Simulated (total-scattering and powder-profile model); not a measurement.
# BaAlBO₃F₂ on a powder diffractometer, simulated

BaAlBO₃F₂, hexagonal, space group P6̄2c (No. 190), with a = 4.881 Å and c = 9.385 Å (computed by DFT). The scan is simulated, not measured: kinematic lines for Cu Kα₁ and Kα₂ radiation, an instrument's peak width, crystallites of 100 nm and a microstrain of 0.05 %, a background and counting noise; each point is the mean of four steps.

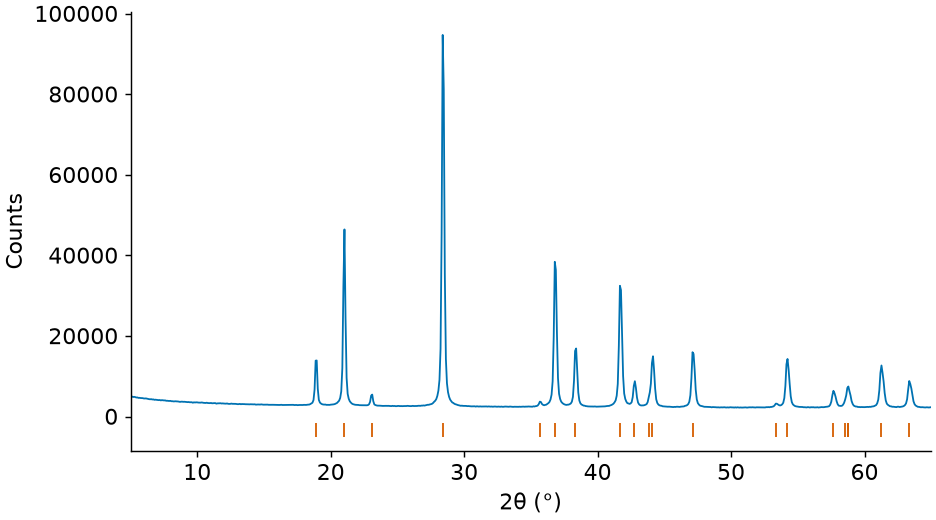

The ticks mark the lines that reach 0.4 % of the strongest; all 14 that reach 3 % of the strongest form maxima of their own. The highest peak, at 28.41°, is (102) with d = 3.141 Å. Kα₂ sets a second peak of half the height beside each line, 0.18° higher for (106) at 63.3°, where a line is 0.23° wide, so that the two merge.
